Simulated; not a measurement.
# TiI₃ seen along its three axes

TiI₃ in the orthorhombic space group Pmmn; a = 6.248 Å, b = 12.347 Å and c = 7.135 Å. This is the relaxed structure, by PBEsol.

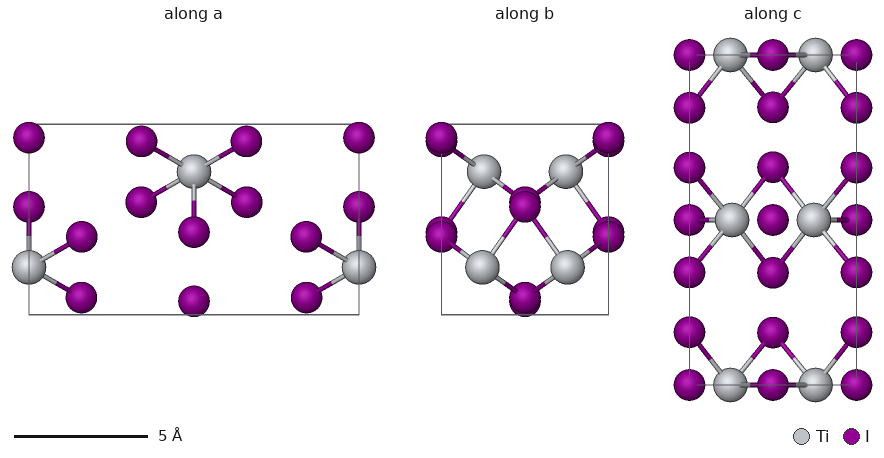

All three outlines are rectangles: b and c (12.35 by 7.13 Å) down a, a and c (6.25 by 7.13 Å) down b and a and b (6.25 by 12.35 Å) down c.

Atoms that lie behind one another merge in such a view: the 27 balls drawn show at 17 places down a, 16 places down b and 27 places down c.

The structure is taken as given: this run doesn't tell whether it is the form that the compound takes at room conditions.

The run (cell relaxation, PBEsol, TiI3, 16 atoms, k-mesh 6×3×5, cutoff 420 eV) took 3.7 min on 4 threads of Arm Neoverse V2, shared host.
